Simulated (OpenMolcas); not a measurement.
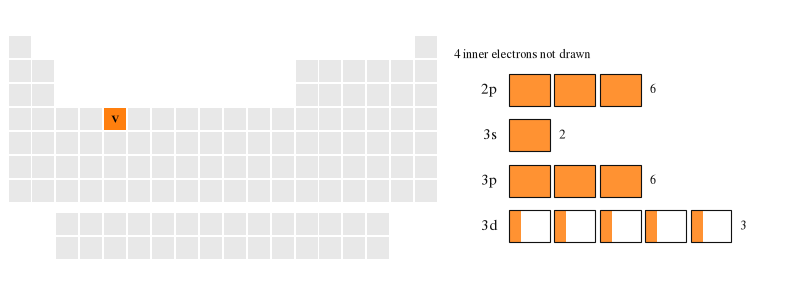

Left, the place of vanadium in the periodic table; right, the outer shells of the leading configuration of the lowest level: a box for each of the 2l + 1 orbitals, shaded by the share of the shell that is filled, with the electron count at the right.

## Run report: V²⁺, multiconfigurational calculation (part 1 of 2)

System: V²⁺, among 5 point charges of −1.5 e at 1.83 Å, trigonal bipyramid (D3h), axial distortion 1.12, whose field is part of the energies.
Method: state-averaged CASSCF, active space 3 electrons in the shell 3d, basis ANO-RCC-VTZP, DKH2 scalar Hamiltonian, spin-orbit coupling by RASSI with atomic mean-field integrals (OpenMolcas).

### Key numbers

- outcome: converged
- energy of the lowest spin-free term: −951.60249 hartree
- energy of the lowest spin-orbit level: −951.60335 hartree
- largest spread among components of a term: 0.0 cm⁻¹
- hardware: 1 thread of Intel Xeon (Emerald Rapids), 192 GiB of memory available, shared host
- wall time: 51 s

### Remarks

Without dynamic correlation the splittings between terms come out too large, often by 20 to 50 %. To bear in mind: point charges lack covalency, field too small at true ligand charges.

### Input
```
&GATEWAY
Coord
1

V 0.0 0.0 0.0
Basis=ANO-RCC-VTZP
Group=NoSym
NoMove
AngMom=0.0 0.0 0.0
AMFI
XField
5 Angstrom 0
1.830000 0.000000 0.000000 -1.500000
-0.915000 1.584826 0.000000 -1.500000
-0.915000 -1.584826 0.000000 -1.500000
0.000000 0.000000 2.049600 -1.500000
0.000000 0.000000 -2.049600 -1.500000
&SEWARD
&RASSCF
FileOrb=start.orb
Symmetry=1
Spin=4
nActEl=3 0 0
Inactive=9
Ras2=5
CIRoot=10 10 1
SDav=10
CIMx=300
Iter=120 100
PrWF=0.3
OrbListing=Nothing
MaxOrb=0
SupSym
1
15 10 11 12 13 14 27 28 29 30 31 32 33 34 35 36
LevShft=1.5
>>> COPY $Project.JobIph JOB001
&RASSCF
FileOrb=start.orb
Symmetry=1
Spin=2
nActEl=3 0 0
Inactive=9
Ras2=5
CIRoot=40 40 1
SDav=40
CIMx=300
Iter=120 100
PrWF=0.3
OrbListing=Nothing
MaxOrb=0
SupSym
1
15 10 11 12 13 14 27 28 29 30 31 32 33 34 35 36
LevShft=1.5
>>> COPY $Project.JobIph JOB002
&RASSI
NrOfJobIphs=2 10 40
1 2 3 4 5 6 7 8 9 10
1 2 3 4 5 6 7 8 9 10 11 12 13 14 15 16 17 18 19 20 21 22 23 24 25 26 27
28 29 30 31 32 33 34 35 36 37 38 39 40
IphNames
JOB001
JOB002
EJob
SpinOrbit
DIPRint=1.0
SOCoupling=1000.0
Subsets=2
Property=9
'ANGMOM' 1 'ANGMOM' 2 'ANGMOM' 3 'MLTPL  1' 1 'MLTPL  1' 2 'MLTPL  1' 3
'AMFI' 1 'AMFI' 2 'AMFI' 3
SOProperty=3
'ANGMOM' 1 'ANGMOM' 2 'ANGMOM' 3
```

The file start.orb holds starting orbitals from an earlier step. A driver script formed the levels outside the program, from RASSI's spin-orbit matrix and the active-space energies, averaged over the components of each term or state.

Launched with:
```bash
OMP_NUM_THREADS=1 MOLCAS_MEM=1689 MOLCAS_PROJECT=a pymolcas a.inp > a.log  # once for each step of the input, in one work folder
```

### Output (extracts)
```
--- SEWARD ---
Basis set label: V.ANO-RCC...6S5P3D2F1G.

      Electronic valence basis set:
      ------------------
      Associated Effective Charge  23.000000 au
      Associated Actual Charge     23.000000 au
      Nuclear Model: Point charge

      Shell  nPrim  nBasis  Cartesian Spherical Contaminant
         s      21       6        X
         p      15       5        X
         d      10       3                 X
         f       6       2                 X
         g       4       1                 X
                  Relativistic Douglas-Kroll-Hess integrals:
                    - DKH order of Hamiltonian: 2
                    - DKH order of Properties : 0
                  Atomic mean-field integrals
--- RASSCF ---
Wave function specifications:
      -----------------------------

      Number of closed shell electrons          18
      Number of electrons in active shells       3
      Max number of holes in RAS1 space          0
      Max nr of electrons in RAS3 space          0
      Number of inactive orbitals                9
      Number of active orbitals                  5
      Number of secondary orbitals              45
      Spin quantum number                      1.5
      State symmetry                             1
Orbital specifications:
      -----------------------

      Symmetry species                           1
                                                 a
      Frozen orbitals                            0
      Inactive orbitals                          9
      Active orbitals                            5
      RAS1 orbitals                              0
      RAS2 orbitals                              5
      RAS3 orbitals                              0
      Secondary orbitals                        45
      Deleted orbitals                           0
      Number of basis functions                 59
      Number of CSFs                            10
      Number of root(s) required                10
      Iter CI   SX   CI       RASSCF       Energy    max ROT     max BLB   max BLB  Level Ln srch  Step   QN
          iter iter root      energy       change     param      element    value   shift minimum  type update
 Nr of preliminary CI iterations:   1
        1   1   10    0  -951.52502216    0.00E+00  -9.02E-02    8  22 1 -1.24E-01*  0.92   0.00    SX    NO
        2   1   10    0  -951.55660297   -3.16E-02* -3.44E-02    6  17 1 -4.70E-02*  0.97   0.00    SX    NO
        3   1    9    0  -951.56049874   -3.90E-03*  2.23E-02   12  29 1  1.86E-02*  0.97   0.00    SX    NO
        4   1    8    0  -951.56171263   -1.21E-03*  1.28E-02   12  29 1  1.04E-02*  0.98   0.00    SX    NO
        5   1    8    0  -951.56215618   -4.44E-04* -1.81E-02   12  29 1  6.07E-03*  0.98   2.50    LS   YES
        6   1    8    0  -951.56241934   -2.63E-04*  2.60E-03    6  17 1  1.94E-03*  0.98   1.11    QN   YES
        7   1    7    0  -951.56243172   -1.24E-05*  1.78E-03   12  29 1 -6.15E-04*  0.98   1.55    QN   YES
        8   1    7    0  -951.56243681   -5.09E-06* -8.52E-04   12  29 1 -3.91E-04*  0.98   1.36    QN   YES
        9   1    7    0  -951.56243796   -1.15E-06* -3.48E-04    8  25 1 -3.01E-04*  0.98   1.33    QN   YES
       10   1    6    0  -951.56243816   -1.99E-07*  8.29E-05    8  25 1 -9.41E-05   0.98   1.25    QN   YES
       11   1    5    0  -951.56243818   -2.50E-08*  5.12E-05   12  29 1  3.30E-05   0.98   1.33    QN   YES
       12   1    5    0  -951.56243819   -5.48E-09  -3.84E-05    6  17 1  2.06E-05   0.98   1.45    QN   YES
      Convergence after 12 iterations
       13   1    5    0  -951.56243819   -1.56E-09  -3.84E-05    6  17 1  1.26E-05   0.98   1.45    QN   YES
      Natural orbitals and occupation numbers for root  1
      sym 1:   0.000000   1.000000   0.000000   1.000000   1.000000
      Natural orbitals and occupation numbers for root  2
      sym 1:   0.000000   1.000000   1.000000   1.000000  -0.000000
      Natural orbitals and occupation numbers for root  3
      sym 1:   0.735296   0.735296   0.264704   0.264704   1.000000
::    RASSCF root number  1 Total energy:   -951.60248746
::    RASSCF root number  2 Total energy:   -951.60248744
::    RASSCF root number  3 Total energy:   -951.57858422
::    RASSCF root number  4 Total energy:   -951.57858421
::    RASSCF root number  5 Total energy:   -951.57431840
::    RASSCF root number  6 Total energy:   -951.57431840
::    RASSCF root number  7 Total energy:   -951.56671087
::    RASSCF root number  8 Total energy:   -951.51584362
::    RASSCF root number  9 Total energy:   -951.51552363
::    RASSCF root number 10 Total energy:   -951.51552363
--- RASSCF ---
Wave function specifications:
      -----------------------------

      Number of closed shell electrons          18
      Number of electrons in active shells       3
      Max number of holes in RAS1 space          0
      Max nr of electrons in RAS3 space          0
      Number of inactive orbitals                9
      Number of active orbitals                  5
      Number of secondary orbitals              45
      Spin quantum number                      0.5
      State symmetry                             1
Orbital specifications:
      -----------------------

      Symmetry species                           1
                                                 a
      Frozen orbitals                            0
      Inactive orbitals                          9
      Active orbitals                            5
      RAS1 orbitals                              0
      RAS2 orbitals                              5
      RAS3 orbitals                              0
      Secondary orbitals                        45
      Deleted orbitals                           0
      Number of basis functions                 59
      Number of CSFs                            40
      Number of root(s) required                40
      Iter CI   SX   CI       RASSCF       Energy    max ROT     max BLB   max BLB  Level Ln srch  Step   QN
          iter iter root      energy       change     param      element    value   shift minimum  type update
 Nr of preliminary CI iterations:   1
        1   1    7    0  -951.46864270    0.00E+00   1.28E-02   14  31 1 -1.14E-02*  0.97   0.00    SX    NO
        2   1    9    0  -951.46965273   -1.01E-03* -6.43E-03    7  23 1 -8.91E-03*  0.96   0.00    SX    NO
        3   1    9    0  -951.46999579   -3.43E-04*  4.33E-03    7  23 1 -3.91E-03*  0.95   0.00    SX    NO
        4   1    8    0  -951.47014205   -1.46E-04*  2.78E-03    7  23 1 -2.52E-03*  0.95   0.00    SX    NO
        5   1    8    0  -951.47020660   -6.46E-05* -4.07E-03    7  23 1 -1.56E-03*  0.95   2.50    LS   YES
        6   1    7    0  -951.47025439   -4.78E-05*  1.48E-03   11  28 1 -3.40E-04*  0.95   1.35    QN   YES
        7   1    7    0  -951.47025866   -4.27E-06* -2.49E-04   12  29 1  2.16E-04*  0.95   1.08    QN   YES
        8   1    7    0  -951.47025895   -2.87E-07* -2.61E-04   12  29 1  1.22E-04*  0.95   2.05    LS   YES
        9   1    6    0  -951.47025905   -1.02E-07*  1.46E-04   14  36 1  6.47E-05   0.95   1.00    QN   YES
       10   1    6    0  -951.47025910   -5.18E-08* -7.53E-05    6  17 1  3.86E-05   0.95   1.46    QN   YES
       11   1    5    0  -951.47025911   -1.09E-08* -1.75E-05    6  17 1  1.32E-05   0.95   1.21    QN   YES
       12   1    5    0  -951.47025912   -1.53E-09   1.33E-05   12  29 1 -5.02E-06   0.95   1.52    QN   YES
      Convergence after 12 iterations
       13   1    5    0  -951.47025912   -5.00E-10   1.33E-05    6  17 1 -3.96E-06   0.95   1.52    QN   YES
      Natural orbitals and occupation numbers for root  1
      sym 1:   0.232687   1.596762   0.031259   0.897600   0.241692
      Natural orbitals and occupation numbers for root  2
      sym 1:   0.232687   1.596762   0.031259   0.897600   0.241692
      Natural orbitals and occupation numbers for root  3
      sym 1:   0.515059   0.969873   0.030127   0.969873   0.515068
::    RASSCF root number  1 Total energy:   -951.53586624
::    RASSCF root number  2 Total energy:   -951.53586624
::    RASSCF root number  3 Total energy:   -951.53378073
::    RASSCF root number  4 Total energy:   -951.53378073
::    RASSCF root number  5 Total energy:   -951.53251243
::    RASSCF root number  6 Total energy:   -951.52906591
::    RASSCF root number  7 Total energy:   -951.52906589
::    RASSCF root number  8 Total energy:   -951.51657030
::    RASSCF root number  9 Total energy:   -951.51066111
::    RASSCF root number 10 Total energy:   -951.51066110
::    RASSCF root number 11 Total energy:   -951.51056889
::    RASSCF root number 12 Total energy:   -951.51056889
::    RASSCF root number 13 Total energy:   -951.50241632
::    RASSCF root number 14 Total energy:   -951.50241632
::    RASSCF root number 15 Total energy:   -951.49736179
::    RASSCF root number 16 Total energy:   -951.49736179
::    RASSCF root number 17 Total energy:   -951.49215957
::    RASSCF root number 18 Total energy:   -951.49215957
::    RASSCF root number 19 Total energy:   -951.49161069
::    RASSCF root number 20 Total energy:   -951.49161069
::    RASSCF root number 21 Total energy:   -951.48932264
::    RASSCF root number 22 Total energy:   -951.48056646
::    RASSCF root number 23 Total energy:   -951.48056645
::    RASSCF root number 24 Total energy:   -951.47661669
::    RASSCF root number 25 Total energy:   -951.47467232
::    RASSCF root number 26 Total energy:   -951.47467232
::    RASSCF root number 27 Total energy:   -951.46156492
::    RASSCF root number 28 Total energy:   -951.46156490
::    RASSCF root number 29 Total energy:   -951.43932796
::    RASSCF root number 30 Total energy:   -951.43932796
```

(Continued in part 2.)
